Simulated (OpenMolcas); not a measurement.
# Pd⁵⁺ among point charges: CASSCF and CASPT2 levels and susceptibility

How does a field of 8 point charges split the states of Pd⁵⁺, and what χT follows?

Method: state-averaged CASSCF and CASPT2, spin-orbit coupling by RASSI with atomic mean-field integrals. Code: OpenMolcas 26.06.

## (1) The atom as given

```
Species                           : Pd⁵⁺ (palladium, Z = 46, 41 electrons)
Basis                             : ANO-RCC-VDZP [6s5p3d1f], 43 functions
Scalar Hamiltonian                : DKH2, point nucleus
Inactive shells                   : 1s 2s 2p 3s 3p 3d 4s 4p
Active space                      : 5 electrons in 5 orbitals (4d)
Some configurations of this space : 4d⁵
Orbitals                          : optimised for each spin and parity, averaged over all roots
```

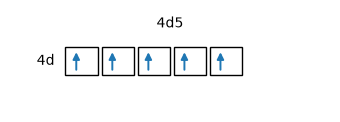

Occupation of the outer shells (arrows by Hund's rule).

The ion sits among 8 point charges of -1.2 e arranged as a cube (Oh), 1.81 Å from the ion.

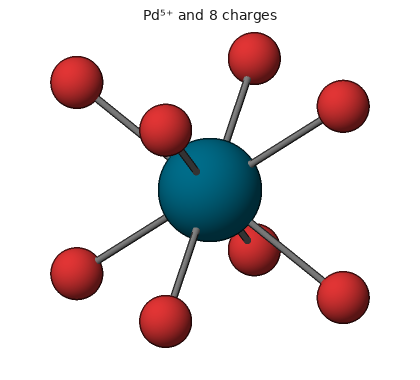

The ion and the point charges (red).

The work runs as a chain of OpenMolcas steps in one folder; each step below is one input file. Labels, J, g values, rates, χT and fits are worked out afterwards by a script from the matrices that RASSI stores. The input lists half of the charges; inversion (Group=XYZ) makes the rest.

## (2) One- and two-electron integrals

Input file a.inp:

```
&GATEWAY
Coord
1

Pd 0.0 0.0 0.0
Basis=ANO-RCC-VDZP
Group=XYZ
NoMove
AngMom=0.0 0.0 0.0
AMFI
XField
4 Angstrom 0
1.045004 1.045004 1.045004 -1.200000
1.045004 1.045004 -1.045004 -1.200000
1.045004 -1.045004 1.045004 -1.200000
1.045004 -1.045004 -1.045004 -1.200000
&SEWARD
```

Launch:

```sh
$ OMP_NUM_THREADS=1 MOLCAS_MEM=1689 MOLCAS_PROJECT=a pymolcas a.inp > a.log
```

Output:

```text
Basis set label: PD.ANO-RCC...6S5P3D1F.

      Electronic valence basis set:
      ------------------
      Associated Effective Charge  46.000000 au
      Associated Actual Charge     46.000000 au
      Nuclear Model: Point charge

      Shell  nPrim  nBasis  Cartesian Spherical Contaminant
         s      21       6        X
         p      18       5        X
         d      13       3                 X
         f       6       1                 X
                  Relativistic Douglas-Kroll-Hess integrals:
                    - DKH order of Hamiltonian: 2
                    - DKH order of Properties : 0
                  Atomic mean-field integrals
```

## (3) CASSCF: sextets of even parity, 1 root

Input file a.inp:

```
&RASSCF
FileOrb=start.orb
Symmetry=1
Spin=6
nActEl=5 0 0
Inactive=9 9
Ras2=5 0
CIRoot=1 1 1
SDav=1
CIMx=300
Iter=120 100
PrWF=0.3
OrbListing=Nothing
MaxOrb=0
>>> COPY $Project.JobIph JOB001
```

start.orb holds the contracted functions of the basis, ordered by shell, or the orbitals of the step before.

Output:

```text
Wave function specifications:
      -----------------------------

      Number of closed shell electrons          36
      Number of electrons in active shells       5
      Max number of holes in RAS1 space          0
      Max nr of electrons in RAS3 space          0
      Number of inactive orbitals               18
      Number of active orbitals                  5
      Number of secondary orbitals              20
      Spin quantum number                      2.5
      State symmetry                             1
Orbital specifications:
      -----------------------

      Symmetry species                           1   2
                                                ag  au
      Frozen orbitals                            0   0
      Inactive orbitals                          9   9
      Active orbitals                            5   0
      RAS1 orbitals                              0   0
      RAS2 orbitals                              5   0
      RAS3 orbitals                              0   0
      Secondary orbitals                         7  13
      Deleted orbitals                           0   0
      Number of basis functions                 21  22
      Number of CSFs                             1
      Number of root(s) required                 1
      Iter CI   SX   CI       RASSCF       Energy    max ROT     max BLB   max BLB  Level Ln srch  Step   QN
          iter iter root      energy       change     param      element    value   shift minimum  type update
 Nr of preliminary CI iterations:   1
      Total energies have been shifted. Add                -5000.00 au
        1   1    6    1   -48.89284647    0.00E+00   2.49E-01*   9  12 2  7.44E-01*  0.00   0.00    SX    NO
        2   1    6    1   -49.92929764   -1.04E+00*  4.38E-02    7  13 2  1.83E-01*  0.00   0.00    SX    NO
        3   1    5    1   -49.95861013   -2.93E-02* -2.07E-03    7  13 2  2.45E-02*  0.00   0.00    SX    NO
        4   1    5    1   -49.95884823   -2.38E-04*  1.15E-03   12  19 1  1.75E-03*  0.00   0.00    SX    NO
        5   1    4    1   -49.95885617   -7.94E-06*  2.05E-04    9  15 2  8.76E-04*  0.00   0.79    QN   YES
        6   1    4    1   -49.95885691   -7.42E-07* -3.08E-06    7  10 2 -2.57E-05   0.00   1.01    QN   YES
        7   1    3    1   -49.95885691   -4.61E-10   2.45E-07    7  10 2 -1.31E-06   0.00   1.05    QN   YES
      Convergence after  7 iterations
        8   1    3    1   -49.95885691   -2.73E-12   2.45E-07    9  19 2 -6.93E-08   0.00   1.05    QN   YES
      Natural orbitals and occupation numbers for root  1
      sym 1:   1.000000   1.000000   1.000000   1.000000   1.000000
::    RASSCF root number  1 Total energy:  -5049.95885691
```

## (4) Reference wave functions, quartets of even parity, 24 roots

Input file a.inp:

```
&RASSCF
FileOrb=start.orb
Symmetry=1
Spin=4
nActEl=5 0 0
Inactive=9 9
Ras2=5 0
CIRoot=24 24 1
SDav=24
CIMx=300
Iter=120 100
PrWF=0.3
OrbListing=Nothing
MaxOrb=0
>>> COPY $Project.JobIph JOB002
```

Output, shortened:

```text
[...]
      Number of active orbitals                  5
[...]
      Spin quantum number                      1.5
[...]
      Active orbitals                            5   0
[...]
      Number of CSFs                            24
      Number of root(s) required                24
[...]
      Convergence after  7 iterations
[...]
      Natural orbitals and occupation numbers for root  1
      sym 1:   0.442443   0.988024   1.215304   0.782266   1.571962
      Natural orbitals and occupation numbers for root  2
      sym 1:   0.439488   1.576129   1.211122   0.986593   0.786667
      Natural orbitals and occupation numbers for root  3
      sym 1:   0.272597   0.985561   1.730524   0.958159   1.053158
::    RASSCF root number  1 Total energy:  -5049.81769728
::    RASSCF root number  2 Total energy:  -5049.81769728
::    RASSCF root number  3 Total energy:  -5049.81769728
[...]
::    RASSCF root number 21 Total energy:  -5049.70703806
::    RASSCF root number 22 Total energy:  -5049.70423806
::    RASSCF root number 23 Total energy:  -5049.70423806
::    RASSCF root number 24 Total energy:  -5049.70423806
```

## (5) Reference wave functions, doublets of even parity, 75 roots

Input file a.inp:

```
&RASSCF
FileOrb=start.orb
Symmetry=1
Spin=2
nActEl=5 0 0
Inactive=9 9
Ras2=5 0
CIRoot=75 75 1
SDav=75
CIMx=300
Iter=120 100
PrWF=0.3
OrbListing=Nothing
MaxOrb=0
>>> COPY $Project.JobIph JOB003
```

Launch:

```sh
$ OMP_NUM_THREADS=1 MOLCAS_MEM=1689 MOLCAS_PROJECT=a pymolcas a.inp > a.log
```

Output, shortened:

```text
[...]
      Number of active orbitals                  5
[...]
      Spin quantum number                      0.5
[...]
      Active orbitals                            5   0
[...]
      Number of CSFs                            75
      Number of root(s) required                75
[...]
      Convergence after  6 iterations
[...]
      Natural orbitals and occupation numbers for root  1
      sym 1:   0.318231   0.308963   1.682154   0.992136   1.698516
      Natural orbitals and occupation numbers for root  2
      sym 1:   0.315772   0.339319   1.671713   0.973884   1.699313
      Natural orbitals and occupation numbers for root  3
      sym 1:   0.344049   0.949545   1.720872   0.352696   1.632838
::    RASSCF root number  1 Total energy:  -5049.75662394
::    RASSCF root number  2 Total energy:  -5049.75662394
::    RASSCF root number  3 Total energy:  -5049.75662394
[...]
::    RASSCF root number 27 Total energy:  -5049.69564459
::    RASSCF root number 28 Total energy:  -5049.69564459
::    RASSCF root number 29 Total energy:  -5049.69454962
::    RASSCF root number 30 Total energy:  -5049.69454962
```

## (6) State interaction with spin-orbit coupling

Input file a.inp:

```
&RASSI
NrOfJobIphs=3 1 24 75
1
1 2 3 4 5 6 7 8 9 10 11 12 13 14 15 16 17 18 19 20 21 22 23 24
1 2 3 4 5 6 7 8 9 10 11 12 13 14 15 16 17 18 19 20 21 22 23 24 25 26 27
28 29 30 31 32 33 34 35 36 37 38 39 40 41 42 43 44 45 46 47 48 49 50 51
52 53 54 55 56 57 58 59 60 61 62 63 64 65 66 67 68 69 70 71 72 73 74 75
IphNames
JOB001
JOB002
JOB003
EJob
SpinOrbit
DIPRint=1.0
SOCoupling=1000.0
Subsets=2
Property=9
'ANGMOM' 1 'ANGMOM' 2 'ANGMOM' 3 'MLTPL  1' 1 'MLTPL  1' 2 'MLTPL  1' 3
'AMFI' 1 'AMFI' 2 'AMFI' 3
SOProperty=3
'ANGMOM' 1 'ANGMOM' 2 'ANGMOM' 3
```

Launch:

```sh
$ OMP_NUM_THREADS=1 MOLCAS_MEM=1689 MOLCAS_PROJECT=a pymolcas a.inp > a.log
```

Output, shortened:

```text
SPIN-FREE ENERGIES:
  (Shifted by EMIN (a.u.) =      -5049.9588569080)
 SF State       Relative EMIN(au)   Rel lowest level(eV)    D:o, cm**(-1)      L_eff
     1             0.0000000000        0.0000000000              0.0000         0.0
     2             0.1411596269        3.8411491308          30980.9571         3.6
     3             0.1411596269        3.8411491308          30980.9571         3.6
     4             0.1411596269        3.8411491308          30980.9571         3.6
     5             0.1491524898        4.0586460094          32735.1877         4.0
     6             0.1491524898        4.0586460094          32735.1877         4.0
     7             0.1491524898        4.0586460094          32735.1877         4.0
     8             0.1503867897        4.0922330197          33006.0852         4.0
     9             0.1506065188        4.0982121549          33054.3102         4.0
    10             0.1506065188        4.0982121549          33054.3102         4.0
[...]
Eigenvalues of complex Hamiltonian:
   -----------------------------------
  (Shifted by EMIN (a.u.) =      -5049.9588569080)
 SO State       Relative EMIN(au)   Rel lowest level(eV)    D:o, cm**(-1)     J-value
     1            -0.0025098680        0.0000000000              0.0000         1.4
     2            -0.0025098680        0.0000000000              0.0000         2.4
     3            -0.0025098680        0.0000000000              0.0000         2.0
     4            -0.0025098680        0.0000000000              0.0000         1.9
     5            -0.0025090134        0.0000232533              0.1876         2.0
     6            -0.0025090134        0.0000232533              0.1876         2.0
     7             0.1357715976        3.7628303695          30349.2737         2.6
     8             0.1357715976        3.7628303695          30349.2737         3.0
     9             0.1357715976        3.7628303695          30349.2737         2.8
    10             0.1357715976        3.7628303695          30349.2737         2.3
    11             0.1377816466        3.8175265899          30790.4284         3.2
[...]
```

These steps took 23 s in all on 1 thread of Arm Neoverse V1, shared host.

States without spin-orbit coupling:

```tsv
state	degeneracy	E (cm-1)	free-ion L (%)
6A1	1	0	S (100)
4T1	3	30981	G (80)
4T2	3	32735	G (98)
4A1	1	33006	G (100)
4E	2	33054	G (100)
4T2	3	40058	D (95)
4T1	3	40558	P (80)
4E	2	40587	D (100)
2T2	3	44385	I (72)
2A2	1	45885	I (85)
2T1	3	45942	I (88)
2T2	3	46619	I (90)
2E	2	47095	I (97)
2A1	1	47336	I (100)
2T2	3	51177	D (53)
2E	2	52902	D (81)
2T1	3	54424	F (76)
4A2	1	54533	F (100)
4T1	3	55268	F (99)
4T2	3	55882	F (94)
2T2	3	55949	F (33)
2A2	1	56349	F (85)
2T1	3	57768	H (77)
2E	2	58009	G (58)
```

With spin-orbit coupling:

```tsv
E (cm-1)	Degeneracy	Label	2S+1	g
0.0	4	Γ8	6	
0.2	2	Γ7	6	3.33 3.33 3.33
30349	4	Γ8	4	
30790	2	Γ7	4	2.48 2.48 2.48
30823	2	Γ6	4	2.42 2.42 2.42
30914	4	Γ8	4	
32499	2	Γ6	4	2.00 2.00 2.00
32525	4	Γ8	4	
32569	2	Γ7	4	1.24 1.24 1.24
32679	4	Γ8	4	
32974	4	Γ8	4	
33119	2	Γ7	4	1.02 1.02 1.02
33129	2	Γ6	4	3.10 3.10 3.10
33310	4	Γ8	4	
37459	2	Γ7	4	1.81 1.81 1.81
37669	4	Γ8	4	
38150	4	Γ8	4	
39204	2	Γ7	4	3.66 3.66 3.66
39370	2	Γ6	4	1.37 1.37 1.37
40242	4	Γ8	4	
40784	2	Γ6	4	3.18 3.18 3.18
42141	2	Γ6	4	1.17 1.17 1.17
42699	4	Γ8	4	
42872	2	Γ7	4	2.41 2.41 2.41
```

The table of states holds 24 of 43 computed; the rest, higher up, is left out. Principal g values are given for doublets only; a zero marks a field direction without first-order Zeeman splitting.

Powder χT (cm³ K/mol): 4.36 at 2 K, 4.36 at 5 K, 4.36 at 10 K, 4.36 at 20 K, 4.36 at 50 K, 4.36 at 100 K, 4.36 at 150 K, 4.36 at 200 K, 4.36 at 250 K, 4.36 at 300 K.

A ligand-field fit to the states below 45000 cm-1 gives 10Dq = -4287 cm-1, B = 1087 cm-1 and C = 4433 cm-1 (C/B = 4.08), with a deviation of 38 cm-1.

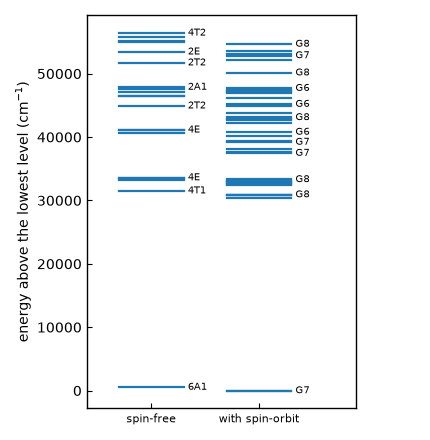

The states in the field without (left) and with (right) spin-orbit coupling.

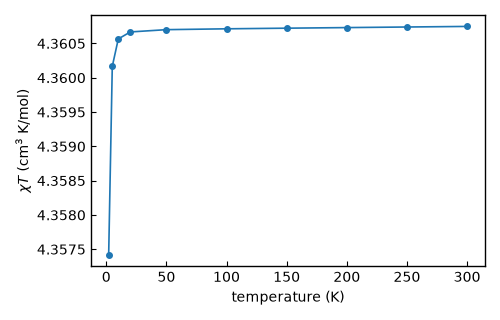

χT against temperature.

Orbitals of the lowest block (energies include the constant potential of the surroundings):

```tsv
shell	space	energy (hartree)	mean occupation	⟨r²⟩ (bohr²)
1s	inactive	-899.1494	2.000	0.00133
2s	inactive	-134.4919	2.000	0.0224
2p	inactive	-120.4245	6.000	0.0177
3s	inactive	-25.6631	2.000	0.163
3p	inactive	-20.9071	6.000	0.165
3d	inactive	-13.3277	10.000	0.151
4s	inactive	-3.8338	2.000	1.02
4p	inactive	-2.3282	6.000	1.15
4d	RAS2		5.000	1.68
```

[end of part 1 of 2]
